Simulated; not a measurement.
# The interstitial Cu_i (void) in BP (F-43m) at charge +2

One charge state (+2) of a interstitial in BP (F-43m), run in a cell of 54 host atoms with 1 Cu put in.

Calculated with an electronic-structure code; plane-wave PAW DFT, r2SCAN; relaxation and single points of a defect supercell at fixed charge in a uniform background.

## Step 1: Starting point

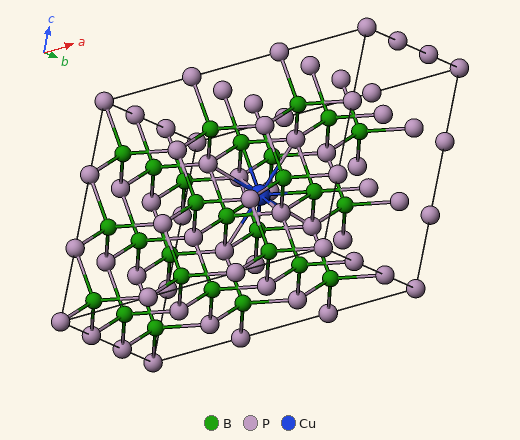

The cell as given, slightly off an axis (boron green, phosphorus pink, copper blue). Bonds to atoms that aren't drawn are left out. Some periodic images of atoms are drawn too.

The cell holds 55 atoms: 27 B, 27 P and 1 Cu. Its edges and angles: a = 9.623 Å, b = 9.623 Å, c = 9.623 Å, α = 60.0°, β = 60.0°, γ = 60.0°. It derives from BP (space group F-43m). Nearest the centre at fractional (0.750, 0.083, 0.750): Cu55 at 0.00 Å, B41 at 1.96 Å, B5 at 1.96 Å, B37 at 1.96 Å, B47 at 1.96 Å, P52 at 2.27 Å, P36 at 2.27 Å, P54 at 2.27 Å. The cell carries charge +2.

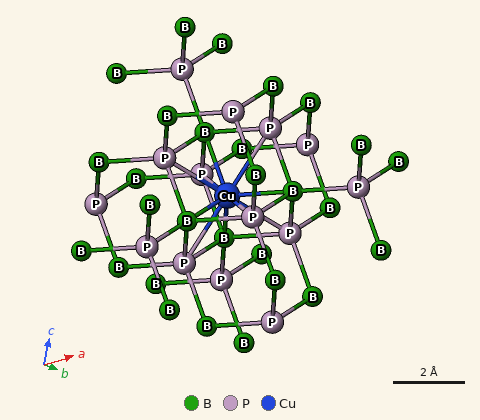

The atoms within 5 Å of the centre.

Coordinates:

```xyz
55
Lattice="0.0000 6.8046 6.8046 6.8046 0.0000 6.8046 6.8046 6.8046 0.0000" Properties=species:S:1:pos:R:3 pbc="T T T"
B     0.0000    0.0000    0.0000
P     3.4023    3.4023    3.4023
B     2.2682    2.2682    0.0000
P     5.6705    5.6705    3.4023
B     4.5364    4.5364    0.0000
P     7.9386    7.9386    3.4023
B     2.2682    0.0000    2.2682
P     5.6705    3.4023    5.6705
B     4.5364    2.2682    2.2682
P     7.9386    5.6705    5.6705
B     6.8046    4.5364    2.2682
P    10.2068    7.9386    5.6705
B     4.5364    0.0000    4.5364
P     7.9386    3.4023    7.9386
B     6.8046    2.2682    4.5364
P    10.2068    5.6705    7.9386
B     9.0727    4.5364    4.5364
P    12.4750    7.9386    7.9386
B     0.0000    2.2682    2.2682
P     3.4023    5.6705    5.6705
B     2.2682    4.5364    2.2682
P     5.6705    7.9386    5.6705
B     4.5364    6.8046    2.2682
P     7.9386   10.2068    5.6705
B     2.2682    2.2682    4.5364
P     5.6705    5.6705    7.9386
B     4.5364    4.5364    4.5364
P     7.9386    7.9386    7.9386
B     6.8046    6.8046    4.5364
P    10.2068   10.2068    7.9386
B     4.5364    2.2682    6.8046
P     7.9386    5.6705   10.2068
B     6.8046    4.5364    6.8046
P    10.2068    7.9386   10.2068
B     9.0727    6.8046    6.8046
P    12.4750   10.2068   10.2068
B     0.0000    4.5364    4.5364
P     3.4023    7.9386    7.9386
B     2.2682    6.8046    4.5364
P     5.6705   10.2068    7.9386
B     4.5364    9.0727    4.5364
P     7.9386   12.4750    7.9386
B     2.2682    4.5364    6.8046
P     5.6705    7.9386   10.2068
B     4.5364    6.8046    6.8046
P     7.9386   10.2068   10.2068
B     6.8046    9.0727    6.8046
P    10.2068   12.4750   10.2068
B     4.5364    4.5364    9.0727
P     7.9386    7.9386   12.4750
B     6.8046    6.8046    9.0727
P    10.2068   10.2068   12.4750
B     9.0727    9.0727    9.0727
P    12.4750   12.4750   12.4750
Cu    5.6705   10.2068    5.6705
```

Screening for the image-charge correction: ε∞ = 9.31, ε0 = 9.42, computed on the host (DFPT, PBEsol, on the r2SCAN cell), and a cell off the functional's own equilibrium shifts the ionic part.

The cell's shortest repeat is 9.6 Å.

The total moment is held at 1 μB.

## Step 2: Relaxation, r2SCAN

Random displacements of about 0.05 Å break the site symmetry at the start, so that the relaxation can reach a distorted minimum if there is one. Forces are taken on a 2×2×2 shifted mesh. The cell holds 2 electrons fewer than the neutral one, with a uniform background that keeps it neutral on the whole. The electron count is odd, so at least one spin is unpaired; this run locks the moment at 1 μB.

The input, qp2_M1.relax/input.yaml:

```yaml
crystal:
  lattice:
    - [0.0, 2.26818541, 2.26818541]
    - [2.26818541, 0.0, 2.26818541]
    - [2.26818541, 2.26818541, 0.0]
  atoms:
    - { symbol: B, position: [0.0, 0.0, 0.0] }
    - { symbol: P, position: [0.75, 0.75, 0.75] }
  supercell: [3, 3, 3]
  defects: [{ interstitial: { symbol: Cu, position: [0.75, 0.083333, 0.75] } }]
total_charge: 2
basis:
  ecutwfc: 500
  xc_grid: 2
hamiltonian:
  xc: r2scan
  pseudopotentials: { kind: paw, paw: { folder: soft_1 } }
kpoints:
  mp_grid: { grid: [2, 2, 2], shift: [0.5, 0.5, 0.5] }
magnetization:
  spin_polarized: true
  initial_magnetization: 1
  spin_locking: { lock_magnetization: hard }
scf:
  occupations: { method: fixed }
  max_iter: 100
output:
  forces: true
  charged_corrections: { epsilon: 9.31, static_epsilon: 9.42 }
relax:
  f_tol: 0.02
  max_steps: 80
  random_displacement: { amplitude: 0.05, seed: 4866 }
checkpoint:
  write: "../qp2_M1.relax.run"
  compress: false
  write_wavefunctions: true
  write_every: 100000
```

Run with:

```console
> dft run input.yaml --threads 4 --pin off --max-ram 7536MiB --backend cpu --events-out ev --progress --plain --runs-dir out
```

Numbers of over 12 decimals in the logs are rounded to 6 here.

The log of the run:

```text
[... repeated set-up lines and file paths are left out, and long positions are rounded to six places ...]
Warning: This run holds its total moment fixed (magnetization.spin_locking.lock_magnetization: hard) and mixes its density by anderson or broyden (scf.mixing.algorithm, typed or taken by auto). [...]
Engine: dft, aarch64-unknown-linux-gnu
Pseudopotentials: kind: paw
Pseudopotential: B, paw, valence charge 3, recommended cutoff 500 eV (meta_gga), soft_1/B.paw
Pseudopotential: P, paw, valence charge 5, recommended cutoff 500 eV (meta_gga), soft_1/P.paw
Pseudopotential: Cu, paw, valence charge 19, recommended cutoff 500 eV (meta_gga), soft_1/Cu.paw
Functional definition: r2SCAN
  parameter k0 = 0.174
  parameter k1 = 0.065
  parameter a1 = 4.9479
  exchange = r2scan_x(k0 = k0, k1 = k1, a1 = a1)
  correlation = r2scan_c
Crystal: 55 atoms, lattice volume = 630.129 Å³
Basis set: ecut = 500 eV, 16049 PW (Γ), exchange–correlation on 144×144×144 points (8 copies of the dense FFT grid, shifted against one another)
Bands: 172, of which v1, the nominal top of the filled ones, is band 117 counted from 1 (116 counted from 0)
Symmetry: 1 space group operations
k-points: 4 of 8 (time reversal used)
Non-local potential: B, projectors of the file, l = 0: 2, l = 1: 2, l = 2: 1
Non-local potential: P, projectors of the file, l = 0: 2, l = 1: 2, l = 2: 1
Non-local potential: Cu, projectors of the file, l = 0: 3, l = 1: 2, l = 2: 3, l = 3: 1
PAW form: soft (Blöchl's): semilocal exchange-correlation on the pseudo side does not see the compensation charge
PAW frozen core: B, regenerated for the run's functional (the file was generated under x = pbe(κ = 0.804, μ = 0.219515), c = pbe(β = 0.066725))
PAW frozen core: P, regenerated for the run's functional (the file was generated under x = pbe(κ = 0.804, μ = 0.219515), c = pbe(β = 0.066725))
PAW frozen core: Cu, regenerated for the run's functional (the file was generated under x = pbe(κ = 0.804, μ = 0.219515), c = pbe(β = 0.066725))
PAW one-centre angular grid: B, 302 points (default); XC on 223 of its mesh's 2233 points in the sphere
PAW one-centre angular grid: P, 302 points (default); XC on 160 Gauss nodes
PAW one-centre angular grid: Cu, 590 points (default); XC on 160 Gauss nodes
Initial density: superposition of atomic densities (chi_scale 0.1, normalization cell)
Starting moments: Σ|m| = 1 μB on 55 of 55 sites
Initial wavefunctions: pseudopotential atomic-orbital guess
Functional: x = r2scan, c = r2scan; τ floored in thin density (d = 2e-4 eV/Å³)
SCF iter   1: F=—  HF=-31405.282461 eV  |F-HF|=—  |Δ(HF+E_count)|=         —  Δρ=4.33e-2 (↑4.33e-2 ↓4.24e-2)  dr2=5.03e1  dr2_τ=1.42e0  dr2_m=4.46e-3  M=1.000 μB ∫|m|=1.001 μB  β_m=1.20  ethr=3.10e-3  ⟨swp⟩=6.0  Hψ=4834  notcnv=0  defer=416
preconditioner: auto → Resta (q_TF=auto, 2.311 Å⁻¹)  ε∞=4.6  [insulator: Δε(μ)=0.058 eV  Ē_g=11.677 eV  n_scr=136 (ndim 8)  ℏωp=22.2 eV  f_vac=0.000  ε∞_Penn≈4.6]
spin=Collinear: Resta preconditioning applied to the charge; magnetization (m = ρ↑ − ρ↓) channel mixes plain (no charge-response kernel on spin).
SCF iter   2: F=—  HF=-31398.391606 eV  |F-HF|=—  |Δ(HF+E_count)|=    6.89e0  Δρ=2.98e-2 (↑2.98e-2 ↓2.96e-2)  dr2=2.29e1  dr2_τ=4.75e-2  dr2_m=2.40e-4  M=1.000 μB ∫|m|=1.074 μB  β_m=1.20  ethr=3.10e-3  ⟨swp⟩=2.0  Hψ=2247  notcnv=0  defer=412  κ⁻¹=1.0e0(r=1)
SCF iter   3: F=—  HF=-31395.034864 eV  |F-HF|=—  |Δ(HF+E_count)|=    3.36e0  Δρ=1.10e-2 (↑1.07e-2 ↓1.10e-2)  dr2=2.77e0  dr2_τ=1.08e-2  dr2_m=1.63e-3  M=1.000 μB ∫|m|=1.116 μB  β_m=1.20  ethr=3.10e-3  ⟨swp⟩=2.4  Hψ=1945  notcnv=0  defer=423  κ⁻¹=7.9e-2(r=2)
SCF iter   4: F=—  HF=-31394.920873 eV  |F-HF|=—  |Δ(HF+E_count)|=   1.14e-1  Δρ=5.61e-3 (↑5.51e-3 ↓5.61e-3)  dr2=7.86e-1  dr2_τ=2.33e-3  dr2_m=6.50e-4  M=1.000 μB ∫|m|=1.084 μB  β_m=1.20  ethr=1.19e-3  ⟨swp⟩=3.0  Hψ=1805  notcnv=0  defer=427  κ⁻¹=1.8e-2(r=3)
SCF iter   5: F=—  HF=-31394.884047 eV  |F-HF|=—  |Δ(HF+E_count)|=   3.68e-2  Δρ=2.64e-3 (↑2.40e-3 ↓2.64e-3)  dr2=1.70e-1  dr2_τ=4.95e-4  dr2_m=6.87e-4  M=1.000 μB ∫|m|=1.068 μB  β_m=1.20  ethr=3.38e-4  ⟨swp⟩=2.5  Hψ=1826  notcnv=0  defer=428  κ⁻¹=1.0e-2(r=4)
SCF iter   6: F=—  HF=-31394.889074 eV  |F-HF|=—  |Δ(HF+E_count)|=   5.03e-3  Δρ=8.71e-4 (↑8.40e-4 ↓8.71e-4)  dr2=1.04e-2  dr2_τ=3.21e-4  dr2_m=7.08e-5  M=1.000 μB ∫|m|=1.067 μB  β_m=1.20  ethr=7.30e-5  ⟨swp⟩=2.6  Hψ=1904  notcnv=0  defer=428  κ⁻¹=8.6e-5(r=5)
SCF iter   7: F=—  HF=-31394.893001 eV  |F-HF|=—  |Δ(HF+E_count)|=   3.93e-3  Δρ=4.63e-4 (↑4.63e-4 ↓4.01e-4)  dr2=2.57e-3  dr2_τ=5.16e-5  dr2_m=4.76e-5  M=1.000 μB ∫|m|=1.077 μB  β_m=1.20  ethr=4.45e-6  ⟨swp⟩=2.9  Hψ=1885  notcnv=0  defer=428  κ⁻¹=4.8e-5(r=6)
SCF iter   8: F=—  HF=-31394.893890 eV  |F-HF|=—  |Δ(HF+E_count)|=   8.89e-4  Δρ=1.26e-4 (↑1.25e-4 ↓1.26e-4)  dr2=2.79e-4  dr2_τ=2.11e-6  dr2_m=8.50e-6  M=1.000 μB ∫|m|=1.077 μB  β_m=1.20  ethr=1.10e-6  ⟨swp⟩=2.1  Hψ=1587  notcnv=0  defer=428  κ⁻¹=1.2e-5(r=7)
SCF iter   9: F=—  HF=-31394.894023 eV  |F-HF|=—  |Δ(HF+E_count)|=   1.33e-4  Δρ=9.69e-5 (↑7.53e-5 ↓9.69e-5)  dr2=1.29e-4  dr2_τ=4.35e-7  dr2_m=1.56e-6  M=1.000 μB ∫|m|=1.073 μB  β_m=1.20  ethr=1.20e-7  ⟨swp⟩=2.1  Hψ=1755  notcnv=0  defer=428  κ⁻¹=2.7e-6(r=8)
SCF iter  10: F=—  HF=-31394.894062 eV  |F-HF|=—  |Δ(HF+E_count)|=   3.93e-5  Δρ=5.03e-5 (↑4.62e-5 ↓5.03e-5)  dr2=3.46e-5  dr2_τ=2.96e-7  dr2_m=2.50e-7  M=1.000 μB ∫|m|=1.071 μB  β_m=1.20  ethr=5.55e-8  ⟨swp⟩=2.0  Hψ=1768  notcnv=0  defer=428  κ⁻¹=1.1e-7(r=8)
SCF iter  11: F=—  HF=-31394.894060 eV  |F-HF|=—  |Δ(HF+E_count)|=   2.11e-6  Δρ=2.86e-5 (↑2.51e-5 ↓2.86e-5)  dr2=1.12e-5  dr2_τ=1.05e-7  dr2_m=2.70e-8  M=1.000 μB ∫|m|=1.072 μB  β_m=1.20  ethr=4.29e-9  ⟨swp⟩=4.0  Hψ=3649  notcnv=0  κ⁻¹=3.1e-7(r=8)
SCF iter  12: F=-31394.894057 eV  HF=-31394.894058 eV  |F-HF|=5.40e-7  |Δ(HF+E_count)|=   2.61e-6  Δρ=6.52e-6 (↑6.25e-6 ↓6.52e-6)  dr2=7.11e-7  dr2_τ=1.50e-8  dr2_m=1.37e-8  M=1.000 μB ∫|m|=1.072 μB  ethr=4.29e-9  ⟨swp⟩=4.0  Hψ=3332  notcnv=0
SCF 1 converged in 12 iterations: F = -31394.894057 eV  dr2 = 7.11e-7
  greatest PAW one-centre occupation: 1.001 electrons in one spin orbital (limit 2), on the Cu atom at site 54 (counted from 0), in its partial waves of l = 0
relax step   1: F+E_penalty+E_count = -31394.89405701 eV  Δ(F+E_penalty+E_count) = +0.000e0 eV  max|allowed force component| = 4.802e0 eV/Å  Δτ_max = 0.0000 Å  (12 SCF iters, dr2 threshold 1.00e-5 eV, accepted)
[... the SCF cycles and remarks between the steps are left out from here to the last step ...]
[...]
SCF iter   4: F=—  HF=-31397.466146 eV  |F-HF|=—  |Δ(HF+E_count)|=   2.22e-4  Δρ=1.50e-5 (↑1.35e-5 ↓1.50e-5)  dr2=4.38e-6  dr2_τ=1.22e-8  dr2_m=7.41e-8  M=1.000 μB ∫|m|=1.080 μB  β_m=1.20  ethr=3.73e-8  ⟨swp⟩=2.2  Hψ=1678  notcnv=0  defer=419  κ⁻¹=4.3e-3(r=3)
SCF iter   5: F=—  HF=-31397.466147 eV  |F-HF|=—  |Δ(HF+E_count)|=   2.43e-7  Δρ=9.11e-6 (↑8.71e-6 ↓9.11e-6)  dr2=1.69e-6  dr2_τ=3.18e-9  dr2_m=8.78e-9  M=1.000 μB ∫|m|=1.080 μB  β_m=1.20  ethr=1.88e-9  ⟨swp⟩=2.0  Hψ=1408  notcnv=0  defer=419  κ⁻¹=1.4e-3(r=4)
SCF iter   6: F=—  HF=-31397.466147 eV  |F-HF|=—  |Δ(HF+E_count)|=   2.48e-7  Δρ=3.92e-6 (↑3.61e-6 ↓3.92e-6)  dr2=2.41e-7  dr2_τ=8.61e-10  dr2_m=2.18e-9  M=1.000 μB ∫|m|=1.080 μB  β_m=1.20  ethr=7.23e-10  ⟨swp⟩=2.0  Hψ=1549  notcnv=0  defer=419  κ⁻¹=2.3e-4(r=5)
SCF iter   7: F=—  HF=-31397.466147 eV  |F-HF|=—  |Δ(HF+E_count)|=   8.58e-8  Δρ=1.92e-6 (↑1.92e-6 ↓1.81e-6)  dr2=7.17e-8  dr2_τ=2.13e-10  dr2_m=8.73e-10  M=1.000 μB ∫|m|=1.080 μB  β_m=1.20  ethr=4.29e-11  ⟨swp⟩=4.0  Hψ=3692  notcnv=0  κ⁻¹=4.2e-5(r=6)
SCF iter   8: F=—  HF=-31397.466147 eV  |F-HF|=—  |Δ(HF+E_count)|=   2.52e-8  Δρ=7.29e-7 (↑7.02e-7 ↓7.29e-7)  dr2=1.05e-8  dr2_τ=5.30e-11  dr2_m=2.67e-10  M=1.000 μB ∫|m|=1.080 μB  β_m=1.20  ethr=3.08e-11  ⟨swp⟩=3.6  Hψ=3157  notcnv=0  κ⁻¹=1.2e-5(r=7)
SCF iter   9: F=-31397.466147 eV  HF=-31397.466147 eV  |F-HF|=3.97e-10  |Δ(HF+E_count)|=   4.34e-9  Δρ=3.14e-7 (↑3.14e-7 ↓2.88e-7)  dr2=1.97e-9  dr2_τ=7.83e-12  dr2_m=4.01e-11  M=1.000 μB ∫|m|=1.080 μB  ethr=4.49e-12  ⟨swp⟩=3.0  Hψ=2699  notcnv=0
SCF 8 converged in 9 iterations: F = -31397.466147 eV  dr2 = 1.97e-9
relax step   8: F+E_penalty+E_count = -31397.46614708 eV  Δ(F+E_penalty+E_count) = -2.650e-4 eV  max|allowed force component| = 9.783e-3 eV/Å  Δτ_max = 0.0064 Å  (9 SCF iters, accepted)
NSCF: frozen V_eff on 4 k-points
the band table was solved once a step of the walk had ended and its energy, with any forces and stress, was formed, with the checks that follow a solve (8025 applications of the Hamiltonian). They found nothing against the state; [...]
iter 1 solved again at ethr=1.00e-12 eV; its pass at ethr=3.10e-3 eV (dr2=1.95e-9 eV) is discarded
SCF iter   1: F=—  HF=-31397.466147 eV  |F-HF|=—  |Δ(HF+E_count)|=         —  Δρ=3.13e-7 (↑3.13e-7 ↓2.88e-7)  dr2=1.98e-9  dr2_τ=7.92e-12  dr2_m=3.90e-11  M=1.000 μB ∫|m|=1.080 μB  β_m=1.20  ethr=1.00e-12  ⟨swp⟩=2.8  Hψ=4797  notcnv=0
SCF iter   2: F=-31397.466147 eV  HF=-31397.466147 eV  |F-HF|=2.98e-10  |Δ(HF+E_count)|=  4.37e-10  Δρ=2.14e-7 (↑2.14e-7 ↓1.96e-7)  dr2=9.82e-10  dr2_τ=3.53e-12  dr2_m=5.93e-12  M=1.000 μB ∫|m|=1.080 μB  ethr=1.00e-12  ⟨swp⟩=2.0  Hψ=2285  notcnv=0
SCF 9 converged in 2 iterations: F = -31397.466147 eV  dr2 = 9.82e-10
NSCF: frozen V_eff on 4 k-points
the band table was solved once a step of the walk had ended and its energy, with any forces and stress, was formed, with the checks that follow a solve (4980 applications of the Hamiltonian). They found nothing against the state; [...]
SCF converged after 2 iterations
Stability not checked: this state was not tested for a lower state beside it, because the mixer in use, unlike msr1, does not test its closes by its own steps (another_mixer; see scf.mixing.algorithm and scf.lower_state_search)
Magnetization: 1.0000 μB (117.0000 up, 116.0000 down)
Absolute magnetization: 1.0816 μB (∫|ρ↑−ρ↓|, with the PAW one-centre terms)
Spin contamination: 0.0005 ħ² per cell (⟨S²⟩ above its minimum at these occupations)
Per-site moments (μB) at R_I (Å): [(0.012768, 0.797831), (0.00842114, 0.807001), (0.012622, 0.800629), [... 52 left out ...]
Free energy (F): -31397.466147 eV
Harris-Foulkes:  -31397.466147 eV  (|F-HF|=2.98e-10)
Internal energy: -31397.466147 eV  (E = F + TS)
E sigma→0 (E₀):  -31397.466147 eV
Fermi energy:    9.431148 (↑ 9.404791, ↓ 9.431148) eV
--- Per-component energies (eV) ---
  E_band       = 20.637587
  E_kinetic    = 3497.988117
  E_local      = -9575.795193  (includes V_loc(G=0)·N_el)
  E_nonlocal   = 1945.522397
  E_hartree    = 4044.174189
  E_xc         = -2787.326785
  E_vxc        = -3012.172170  (∫ρ·V_xc dr)
  E_paw        = -19262.850436  (= ΣΔE_a)
  E_vpaw       = -1061.581056  (= ΣTr[D̂ρ^β])
  E_aug_tail   = 0.000437  (compensation charges beyond the density's cutoff)
  E_vtau       = 138.327244  (kinetic-family band-sum trace: ∫τ·v_τ [+ j·A + Jᵃ·Aᵃ] dr)
  E_ewald      = -9255.927086
  E_core_change = -3.251787  (= ΣΔE_core)
  E_smearing   = -0.000000  (= −TS)
  E_closure    = -0.000000  (closes the sum)
  E_deformation_potential = 33.328125  (in the stress; not in F)
  Σ components = -31397.466147   (vs F -31397.466147, Δ=0.00e0)
--- Forces (eV/Å), atoms counted from 1 ---
  atom   1  B      0.00024577     0.00134794     0.00021910
  atom   2  P     -0.00095754    -0.00092805     0.00089350
  [... 2 atoms left out ...]
  atom   5  B      0.00490857     0.00153028    -0.00146720
  [... 16 atoms left out ...]
  atom  22  P     -0.00037155    -0.00259725     0.00035448
  [... 1 atom left out ...]
  atom  24  P     -0.00290619     0.00032911     0.00090467
  [... 11 atoms left out ...]
  atom  36  P      0.00151402     0.00241741    -0.00413251
  atom  37  B      0.00003381     0.00250978     0.00424801
  [... 3 atoms left out ...]
  atom  41  B     -0.00298172    -0.00280119    -0.00131169
  [... 5 atoms left out ...]
  atom  47  B      0.00177388     0.00493811     0.00212264
  [... 4 atoms left out ...]
  atom  52  P     -0.00211354     0.00163109     0.00043848
  [... 1 atom left out ...]
  atom  54  P      0.00162839    -0.00396750     0.00092613
  atom  55  Cu    -0.00633181    -0.00981410    -0.00886503
  max |Σ_I F_I| component: 3.25e-3 eV/Å
--- Charged-cell corrections in eV (Makov–Payne, q = +2.000 e, ε = 9.420) ---
  F (periodic)     = -31397.466147  (uncorrected; the corrections below are reported, never added to it)
  E_corr1          = +1.029977  (monopole, q²α_M/2εL)
  F Makov-Payne    = -31396.436170  (F + E_corr1; no measured alignment; for a localised charge, not one spread in a band: unchecked)
  no potential alignment in this run, which stands beside a crystal: run the host's input off dft write-host-input, and read the two finished runs by dft place-levels (neither reads a slab, a wire or a sheet, whose cell leaves a vacuum)
--- Band table (eV; the first three rows and the last of 8) ---
  k-point 0 ↑: bands = ["-108.3054", "-64.1652", "-64.1553", "-64.1532", [... 164 left out ...] "15.9401", "16.0504", "16.0587", "17.0585"]
  k-point 1 ↑: bands = ["-108.3054", "-64.1652", "-64.1553", "-64.1532", [... 164 left out ...] "15.9967", "16.0202", "16.0994", "16.1633"]
  [... further k-points left out ...]
--- Relaxed structure (8 steps of the walk, 6 accepted, 0 SCFs on fresh bases) ---
  F+E_penalty+E_count = -31397.46614708 eV   max|allowed force component| = 9.783e-3 eV/Å
  atoms:
    - { symbol: B, position: [0.000967, 0.001537, 0.000881] }
    - { symbol: P, position: [0.250699, 0.250836, 0.250156] }
    [... 2 atoms left out ...]
    - { symbol: B, position: [0.011474, -0.003267, 0.662382] }
    [... 16 atoms left out ...]
    - { symbol: P, position: [0.577349, 0.257600, 0.577151] }
    [... 1 atom left out ...]
    - { symbol: P, position: [0.577168, 0.257008, 0.922990] }
    [... 11 atoms left out ...]
    - { symbol: P, position: [0.577300, 0.911298, 0.923516] }
    - { symbol: B, position: [0.662428, -0.002750, 0.010511] }
    [... 3 atoms left out ...]
    - { symbol: B, position: [0.663054, -0.002311, 0.663425] }
    [... 5 atoms left out ...]
    - { symbol: B, position: [0.662545, 0.344537, 0.663033] }
    [... 4 atoms left out ...]
    - { symbol: P, position: [0.924360, 0.911070, 0.576872] }
    [... 1 atom left out ...]
    - { symbol: P, position: [0.923774, 0.910934, 0.922687] }
    - { symbol: Cu, position: [0.751681, 0.083732, 0.749877] }
```

Elapsed: 8.8 min, on 4 threads of Arm Neoverse V1, shared host; peak memory 3.8 GiB.

[end of part 1 of 2]

[Logs are printed without paths, hosts, clocks, repeated set-up lines and the standing remarks that a program may print on its own settings, such as how far it seeks lower states.]

[Hosts, paths, dates, database ids (printed as entryN), source tags and the programs' standing remarks are cut or masked in the printed files.]

[A defect's name tells the site on which it was built; relaxed atoms can leave that site.]

[For some hosts the program warned that the k-mesh of the response run may be too coarse for force constants and the static dielectric constant; such warnings are not shown here.]
